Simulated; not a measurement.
# From PBEsol to G0W0: MoS2 (layers cut from the bulk crystal), part 2 of 2

Aim: the quasiparticle gap of MoS2 (layers cut from the bulk crystal), starting from PBEsol.

PBEsol, then G0W0 on it, plane waves, PAW. Known limits of the many-body steps: not at the basis limit; coarse mesh for a sheet; no spin-orbit coupling.

So far. Step 3 (Bands along the symmetry lines): The gap is indirect, with the least direct gap 0.78 eV higher.

## 4. One-shot GW

Now the one-shot GW correction: screening in the RPA, then the self-energy of the levels asked for.

This step: G0W0 on PBEsol, plane waves, PAW.

input.yaml reads:

```yaml
crystal:
  lattice:
    - [3.1159354134, 0.0, 0.0]
    - [-1.5579677067, 2.6984792245, 0.0]
    - [0.0, 0.0, 41.1]
  atoms:
    - { symbol: S, position: [0.75, 0.25, 0.3913035807] }
    - { symbol: Mo, position: [0.0833333333, 0.9166666667, 0.4293211698] }
    - { symbol: S, position: [0.75, 0.25, 0.4673199411] }
    - { symbol: S, position: [0.0833333333, 0.9166666667, 0.5326951637] }
    - { symbol: Mo, position: [0.4166666667, 0.5833333333, 0.5706364349] }
    - { symbol: S, position: [0.0833333333, 0.9166666667, 0.6086964193] }
  periodic: [true, true, false]
kpoints:
  mp_grid: { grid: [9, 9, 1] }
hamiltonian:
  xc: pbesol
scf:
  occupations: { method: fixed }
  convergence: { dr2_threshold: 1.0e-10 }
gw:
  n_empty_bands: 459
  ecut_chi: 70.0
  qp_bands: [v2, c2]
  qp_kpoints: band_edges
  screening: { model: contour_deformation }
```

Command:

```bash
> dft run input.yaml --threads 3 --pin off --max-ram 92160MiB --backend cuda --events-out ev --progress --plain --runs-dir out --devices 1 --max-vram 13GiB
```

Numbers of over 12 decimals in the logs are rounded to 6 here.

What it wrote:

```text
GPUs: using 1 of 1 available (devices: 1).
[...]
GPU FFT provider: cuFFT
GPU libraries: cuBLAS 13.8.2, cuFFT 12.4.0, cuSOLVER 12.3.4
Crystal: 6 atoms, lattice volume = 345.581 Å³
Basis set: ecut = 420 eV, 6701 PW (Γ)
Bands: 32, of which v1, the nominal top of the filled ones, is band 26 counted from 1 (25 counted from 0)
Symmetry: 6 space group operations
[...]
k-points: 12 of 81 (time reversal used)
[...]
GPU buffer pool allocated for 165888 grid points (all kernels)
[...]
SCF iter   1: F=—  HF=-13340.256717 eV  |F-HF|=—  |Δ(HF+E_count)|=         —  Δρ=4.01e-3  dr2=1.22e-1  ethr=1.77e-3  ⟨swp⟩=7.0  Hψ=2312  notcnv=0  defer=42
[...]
SCF iter  15: F=-13340.257615 eV  HF=-13340.257615 eV  |F-HF|=8.91e-11  |Δ(HF+E_count)|=  3.27e-11  Δρ=4.79e-8  dr2=4.18e-11  ethr=1.00e-12  ⟨swp⟩=3.1  Hψ=736  notcnv=0
SCF 1 converged in 15 iterations: F = -13340.257615 eV  dr2 = 4.18e-11
[...]
NSCF: frozen V_eff on 12 k-points, pencils in batches of 32, up to order 128
the band table was solved once the SCF had ended and its energy, with any forces and stress, was formed, with the checks that follow a solve (2170 applications of the Hamiltonian). They found nothing against the state; the energy, forces and stress were not computed again (output.eigenvalues in the input reference)
[...]
G₀W₀ screening: q 1/12
[... further progress lines ...]
[...]
SCF converged after 15 iterations
Free energy (F): -13340.257615 eV
[...]
Internal energy: -13340.257615 eV  (E = F + TS)
E sigma→0 (E₀):  -13340.257615 eV
Fermi energy:    -5.219270 eV
[...]
--- Band table (eV; the first three rows and the last of 12) ---
  k-point 0: bands = [... 22 lower, -7.3257, -7.1940, -6.3161, -5.2193, -3.1083, -3.1083, -2.9707, -2.9707, ... 2 higher]
  k-point 1: bands = [... 22 lower, -7.2448, -6.7743, -6.3383, -5.5757, -3.2865, -3.2612, -3.1605, -3.1111, ... 2 higher]
  k-point 2: bands = [... 22 lower, -7.4616, -6.9575, -6.6865, -6.4543, -3.9053, -3.5047, -3.4570, -3.2542, ... 2 higher]
  k-point 11: bands = [... 22 lower, -8.2939, -8.0266, -6.0086, -5.8765, -4.1065, -4.0040, -3.0630, -3.0041, ... 2 higher]
--- G₀W₀: contour deformation, 7 samples at zero and on the imaginary axis and 2 off it, 81 q-points, 459 empty bands' worth ---
  eigenvalues of the whole cell's RPA ε∞ on this k-mesh (on a slab, of 1 + 4πα/V) = 1.2459, 5.2252, 5.2252; static W/v taken at q = 0 is 0.366664
  gw.qp_kpoints: band_edges: 10 of 12 stored k-points solved, in 1 pass; an edge of the gap read off the rows below is read off those points alone
    valence top: of the k-points left out ik 8 came nearest to being solved in a further pass, in band 26 (counted from 1, as in the quasiparticle table): it holds the edge there only if its correction is more favourable than any solved in that band by at least 0.941 eV; those differ by 0.159 eV
    conduction bottom: of the k-points left out ik 4 came nearest to being solved in a further pass, in band 27 (counted from 1, as in the quasiparticle table): it holds the edge there only if its correction is more favourable than any solved in that band by at least 0.579 eV; those differ by 0.161 eV
    ik  band        ε_KS         Σx   Σc(E_QP)       V_xc       Z   E_QP_lin       E_QP  E_QP is
     0    25     -6.3161   -18.6170     1.1547   -17.5250  0.7307    -6.2535    -6.2534  root
     0    26     -5.2193   -19.3837     0.7698   -18.7362  0.7409    -5.0972    -5.0969  root
     0    27     -3.1083   -13.7586    -3.9395   -18.4405  0.7365    -2.3522    -2.3658  root
     0    28     -3.1083   -13.7586    -3.9395   -18.4405  0.7365    -2.3522    -2.3658  root
     1    25     -6.3383   -18.8445     1.1977   -17.7143  0.7304    -6.2708    -6.2707  root
     1    26     -5.5757   -19.3298     0.9635   -18.4691  0.7397    -5.4730    -5.4728  root
     1    27     -3.2865   -13.5624    -3.9220   -18.1830  0.7312    -2.5743    -2.5878  root
     1    28     -3.2612   -13.7870    -3.9962   -18.5268  0.7376    -2.5035    -2.5175  root
     2    25     -6.6865   -19.2066     1.3574   -17.9329  0.7272    -6.6028    -6.6027  root
     2    26     -6.4543   -19.2796     1.3067   -18.0636  0.7322    -6.3639    -6.3637  root
     2    27     -3.9053   -13.5232    -3.7598   -17.9646  0.7394    -3.2134    -3.2237  root
     2    28     -3.5047   -14.3767    -3.8092   -18.9111  0.7303    -2.7660    -2.7795  root
     3    25     -7.0976   -18.8121     1.4831   -17.3832  0.7259    -7.0435    -7.0434  root
     3    26     -6.8950   -18.9666     1.4761   -17.5483  0.7290    -6.8372    -6.8371  root
     3    27     -3.7470   -14.2148    -4.0479   -19.0163  0.7335    -2.9792    -2.9935  root
     3    28     -3.6709   -15.3908    -4.0375   -20.2499  0.7284    -2.8320    -2.8494  root
     5    25     -6.5086   -19.1994     1.3587   -17.9060  0.7295    -6.4434    -6.4433  root
     5    26     -6.1974   -19.3193     1.2715   -18.1277  0.7353    -6.1176    -6.1175  root
     5    27     -3.8595   -13.4779    -3.6837   -17.8278  0.7393    -3.1836    -3.1934  root
     5    28     -3.5370   -13.6615    -3.8653   -18.2475  0.7364    -2.8034    -2.8162  root
     6    25     -6.8542   -19.6160     1.5312   -18.1729  0.7273    -6.7662    -6.7660  root
     6    26     -6.7458   -19.7483     1.4416   -18.4309  0.7259    -6.6218    -6.6216  root
     6    27     -4.1563   -13.7042    -3.6579   -18.0555  0.7419    -3.4530    -3.4630  root
     6    28     -3.7378   -14.1505    -3.8630   -18.7570  0.7358    -2.9814    -2.9944  root
     7    25     -6.6516   -19.2249     1.3862   -17.9094  0.7328    -6.5810    -6.5809  root
     7    26     -6.5255   -19.3109     1.3677   -18.0240  0.7330    -6.4448    -6.4446  root
     7    27     -3.8371   -14.6326    -3.9354   -19.3373  0.7349    -3.0538    -3.0677  root
     7    28     -3.4586   -15.3632    -4.1197   -20.2965  0.7267    -2.6267    -2.6449  root
     9    25     -6.7125   -19.5979     1.3041   -18.4317  0.7281    -6.5749    -6.5746  root
     9    26     -6.5512   -19.6863     1.2947   -18.5301  0.7289    -6.4132    -6.4128  root
     9    27     -4.0778   -13.9751    -3.6753   -18.3558  0.7416    -3.3620    -3.3725  root
     9    28     -3.4696   -14.0066    -3.9066   -18.6342  0.7338    -2.7350    -2.7486  root
    10    25     -6.3132   -19.1683     0.8805   -18.4504  0.7344    -6.1510    -6.1506  root
    10    26     -6.1723   -19.2609     0.8698   -18.5603  0.7348    -6.0036    -6.0031  root
    10    27     -3.8179   -15.7252    -3.8585   -20.3899  0.7304    -2.9959    -3.0117  root
    10    28     -3.6270   -16.0261    -3.9415   -20.7928  0.7271    -2.7838    -2.8018  root
    11    25     -6.0086   -19.2230     0.5669   -18.8672  0.7363    -5.7982    -5.7975  root
    11    26     -5.8765   -19.2866     0.5544   -18.9491  0.7363    -5.6602    -5.6596  root
    11    27     -4.1065   -16.1633    -3.6850   -20.6754  0.7335    -3.2645    -3.2796  root
    11    28     -4.0040   -16.1754    -3.6706   -20.6739  0.7335    -3.1610    -3.1761  root
```

Elapsed: 2.3 min, on 1 × NVIDIA H100 80GB HBM3 (shared by 6 runs) with 3 threads of AMD EPYC 7R13 (Zen 3), shared host; peak memory 2.3 GiB; 3.6 min of CPU time.

This step gave:

```yaml
bands_summed: 485
plane_waves_in_the_screening_matrix: 453
q_points_in_the_mesh: 81
g0w0_gap_on_the_mesh: 1.634 eV
k_of_the_valence_top: 0, 0, 0
k_of_the_conduction_bottom: 0.1111, 0.2222, 0
starting_gap_on_the_mesh: 1.063 eV
z_at_the_valence_top: 0.7409
z_at_the_conduction_bottom: 0.7419
least_direct_g0w0_gap_on_the_computed_points: 2.380 eV
```

The gap on the mesh goes from 1.06 eV to 1.63 eV, a correction of +0.57 eV. Between the two edge states, bare exchange in place of the xc potential would open the gap by 5.00 eV, and correlation takes back 4.43 eV. The start differs from the 0.99 eV found before because this mesh misses an edge.

Limits: finite bands, cutoff and mesh; coarse mesh for a sheet; no spin-orbit coupling. v1 is the top filled band, c1 the lowest empty one. Levels before and after the correction, in eV, zero at the valence-band top of each column:

```csv
,conduction bottom,valence top
Kohn-Sham,1.06,0.00
G0W0,1.63,0.00
```

```csv
,level,occupation,energy (eV)
Kohn-Sham,Γ v2,2,-1.097
Kohn-Sham,Γ v1,2,0.000
Kohn-Sham,Γ c1-c2,0,2.111
Kohn-Sham,(0.111 0.222 0) v2,2,-1.635
Kohn-Sham,(0.111 0.222 0) v1,2,-1.527
Kohn-Sham,(0.111 0.222 0) c1,0,1.063
Kohn-Sham,(0.111 0.222 0) c2,0,1.481
G0W0,Γ v2,2,-1.156
G0W0,Γ v1,2,0.000
G0W0,Γ c1-c2,0,2.731
G0W0,(0.111 0.222 0) v2,2,-1.669
G0W0,(0.111 0.222 0) v1,2,-1.525
G0W0,(0.111 0.222 0) c1,0,1.634
G0W0,(0.111 0.222 0) c2,0,2.102
```

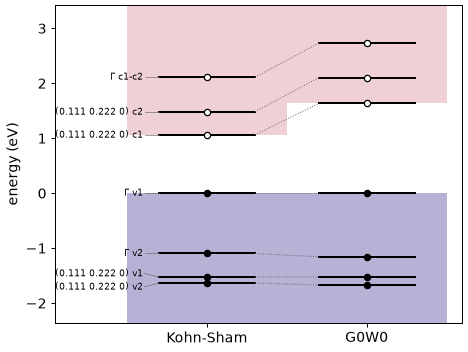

Levels before and after the correction. Shaded: valence and conduction bands. Filled marks are occupied levels, open marks empty ones.

The parts of the quasiparticle energy at the two band edges (eV; QP = start + Σx + Σc − Vxc):

```
 run               edge  start      Σx     Σc     Vxc     Z     QP
G0W0        valence top  -5.22  -19.38   0.77  -18.74  0.74  -5.10
G0W0  conduction bottom  -4.16  -13.70  -3.66  -18.06  0.74  -3.46
```

The mesh misses an edge: the PBEsol gap is 1.06 eV on it and 0.99 eV over path and its own mesh together. Taking the shift of +0.57 eV as rigid gives 1.56 eV for the zone.

## 5. What spin-orbit coupling does to the gap

Spin-orbit coupling can split or shift the edges; a non-collinear run measures by how much.

This step: DFT, PBEsol with spin-orbit coupling, plane waves, PAW.

input.yaml, the sections that differ from step 4:

```yaml
kpoints:
  mp_grid: { grid: [9, 9, 1] }
  band_path:
    path:
      - [0.0, 0.0, 0.0]
      - [0.5, 0.0, 0.0]
      - [0.3333333333, 0.3333333333, 0.0]
      - [0.1666666667, 0.1666666667, 0.0]
    npoints: 1
scf:
  occupations: { method: fermi_dirac, width: 0.02 }
  n_extra_bands: 12
magnetization:
  noncollinear: true
  spin_orbit: true
output:
  eigenvalues: true
  forces: true
  stress: true
# crystal, hamiltonian: as in step 4
# gw: removed
```

What it wrote:

```text
[...]
GPUs: using 1 of 1 available (devices: 1).
[...]
non-collinear run that drives no moment, with spin-orbit: no starting moment large enough to seed its density (crystal.atoms[].spin), no starting occupations that ask for one, no magnetisation constraint and no magnetic field, so the semilocal B_xc is pinned to zero
[...]
GPU FFT provider: cuFFT
GPU libraries: cuBLAS 13.8.2, cuFFT 12.4.0, cuSOLVER 12.3.4
Crystal: 6 atoms, lattice volume = 345.581 Å³
Basis set: ecut = 420 eV, 6701 PW (Γ), exchange–correlation on 48×48×576 points (8 copies of the dense FFT grid, shifted against one another)
Bands: 64, of which v1, the nominal top of the filled ones, is band 52 counted from 1 (51 counted from 0)
Symmetry: 6 space group operations + 6 with time reversal
[...]
k-points: 12 of 81 (time reversal used)
Projection manifold: j_resolved (fully-relativistic pseudo-atomic orbitals)
[...]
GPU buffer pool allocated for 165888 grid points (all kernels)
[...]
SCF iter   1: F=—  HF=-13345.290868 eV  |F-HF|=—  |Δ(HF+E_count)|=         —  Δρ=4.72e-2  dr2=1.09e1  dr2_m=0.00e0 (ungated)  ethr=3.10e-3  |M|=0.00e0 ∫|m|=0.00e0 μB  |m|>n=0.0e0 m-floor=0.0e0 τ_xc=0.0e0  β_m=0.30  ⟨swp⟩=11.9  Hψ=5716  notcnv=0
[...]
spin=Noncollinear: Resta preconditioning applied to the charge; magnetization (m_x, m_y, m_z) channels mix plain (no charge-response kernel on spin).
[...]
Absolute magnetization: 0.0000 μB (∫|m|)
  site 0: m = (+0.0000, +0.0000, +0.0000) μB, |m| = 0.0000 μB  (R = 0.98 Å)
  site 1: m = (+0.0000, +0.0000, +0.0000) μB, |m| = 0.0000 μB  (R = 0.98 Å)
  site 2: m = (+0.0000, +0.0000, +0.0000) μB, |m| = 0.0000 μB  (R = 0.98 Å)
  site 3: m = (+0.0000, +0.0000, +0.0000) μB, |m| = 0.0000 μB  (R = 0.98 Å)
  site 4: m = (+0.0000, +0.0000, +0.0000) μB, |m| = 0.0000 μB  (R = 0.98 Å)
  site 5: m = (+0.0000, +0.0000, +0.0000) μB, |m| = 0.0000 μB  (R = 0.98 Å)
Free energy (F): -13342.567600 eV
[...]
Internal energy: -13342.567600 eV  (E = F + TS)
E sigma→0 (E₀):  -13342.567600 eV
Fermi energy:    -4.716138 eV
[...]
--- Forces (eV/Å), atoms counted from 1 ---
  atom   1  S      0.00000000     0.00000000    -0.08080164
  atom   2  Mo    -0.00000000     0.00000000    -0.09779187
  atom   3  S      0.00000000     0.00000000    -0.03218911
  atom   4  S      0.00000000     0.00000000     0.03092293
  atom   5  Mo     0.00000000     0.00000000     0.10140225
  atom   6  S      0.00000000     0.00000000     0.07846536
  max |Σ_I F_I| component: 7.92e-6 eV/Å
--- 2D stress c σ (N/m, compression-positive) ---
        3.819653       0.000000       0.000000
        0.000000       3.819653       0.000000
        0.000000       0.000000       0.000000
  P = ½ c Tr σ = 3.8197 N/m
--- Band table (eV; the first three rows and the last of 12) ---
  k-point 0: bands = [... 48 lower, -6.3101, -6.3101, -5.2163, -5.2163, -3.1476, -3.1476, -3.0735, -3.0735, ... 8 higher]
  k-point 1: bands = [... 48 lower, -6.3363, -6.3306, -5.5749, -5.5720, -3.3072, -3.2978, -3.2489, -3.2474, ... 8 higher]
  k-point 2: bands = [... 48 lower, -6.6864, -6.6803, -6.4573, -6.4465, -3.9099, -3.9028, -3.5135, -3.5127, ... 8 higher]
  k-point 11: bands = [... 48 lower, -6.0790, -5.9467, -5.9361, -5.8035, -4.1101, -4.1083, -4.0069, -4.0051, ... 8 higher]
[key lines of the parts left out:]
SCF converged after 13 iterations
Magnetization: |M| = 0.0000 μB,  M = (+0.0000, +0.0000, +0.0000) μB
```

Run time: 11 s. Hardware: 1 × NVIDIA H100 80GB HBM3 (shared by 6 runs) with 3 threads; peak memory 1.1 GiB.

This step gave:

| Quantity | Value |
| --- | --- |
| gap | 0.9674 eV |
| valence top at | Γ |
| conduction bottom at | k = (0.167, 0.167, 0.000) |
| least direct gap | 1.693 eV |
| cell height | 41.10 Å |
| thickness between outer atoms | 8.935 Å |
| ionisation potential (top face) | 5.275 eV |
| electron affinity (top face) | 4.307 eV |

The gap stands −0.02 eV against PBEsol.

With spin-orbit coupling the PBEsol gap goes from 0.992 eV to 0.967 eV, a change of −0.025 eV, read at the same corners and edge points and on the mesh. Added to the G0W0 gap, 1.563 eV (1.634 eV on the mesh, less 0.071 eV for edges off it), it gives 1.538 eV.

## 6. Summary of results

| Property | Result |
| --- | --- |
| PBEsol gap | 0.99 eV, indirect |
| G0W0 gap on the mesh | 1.63 eV, from k = Γ to k = (0.111, 0.222, 0.000) |
| G0W0 gap over the zone (rigid shift) | 1.56 eV |
| with the spin-orbit change | 1.54 eV |
| GW settings | 9×9×1 mesh, 459 empty bands, screening to 70 eV |
| known limits | not at the basis limit; coarse mesh for a sheet |

In words: The correction moves the gap on the mesh from 1.06 eV to 1.63 eV (+0.57 eV): the valence edge shifts by +0.12 eV and the conduction edge by +0.69 eV on the run's own scale; in a sheet such absolute shifts are far from their band limit. Z is 0.74 and 0.74 at the edges, as usual for well-defined quasiparticles. The GW step took 2.3 min, about 11 times the 12 s of the PBEsol step. The run is at finite bands, cutoff and mesh; with a second rung (209 bands and 38 eV gave 1.58 eV, 485 bands and 70 eV 1.63 eV), a line in one over the bands estimates the limit at 1.67 eV on this mesh. The mesh in the plane is coarse for a sheet; gap and any exciton binding can still move on denser ones.

[Paths, hosts, dates, memory and timing lines, banners, echoed tables and standing remarks are left out of the program output.]

[Logs are printed without paths, hosts, clocks, repeated set-up lines and the standing remarks that a program may print on its own settings, such as how far it seeks lower states.]

[Runs of the session that timed out or met a known fault of the program may be left out.]

[Cells called generated may have been cut or substituted from an entry of the Crystallography Open Database or the Materials Project.]

[Hosts, paths, dates, database ids (printed as entryN), source tags and the programs' standing remarks are cut or masked in the printed files.]
